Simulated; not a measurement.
# Structure of BaFe₂S₃

BaFe₂S₃ (space group Cmcm, No. 63), with a = 8.632 Å, b = 10.433 Å and c = 5.140 Å. Cell and atoms were relaxed with PBE with D3(BJ) dispersion.

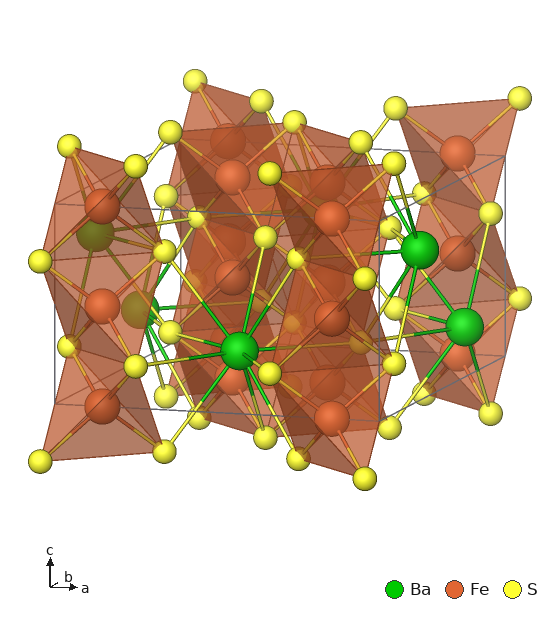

The Fe atoms sit inside the shaded polyhedra. The frame is the conventional cell. Atoms beyond the cell are drawn where they complete the neighbours of those inside.

Around each Ba lie ten S, eight at 3.20–3.35 Å and two at 3.53 Å. Each Fe has four S neighbours, 2.16–2.17 Å away, at the corners of a tetrahedron. The FeS₄ tetrahedra share edges and corners with one another. Taken together, the bonds run through the whole crystal in three dimensions.

The conventional cell holds 4 formula units in 462.9 Å³, which makes a density of 4.95 g/cm³.

Cost of the run (cell relaxation, PBE+D3(BJ), spin-polarised, BaFe2S3, 12 atoms, k-mesh 4×4×6, cutoff 420 eV): 4.5 min of wall time on 8 threads of Arm Neoverse V1, shared host.
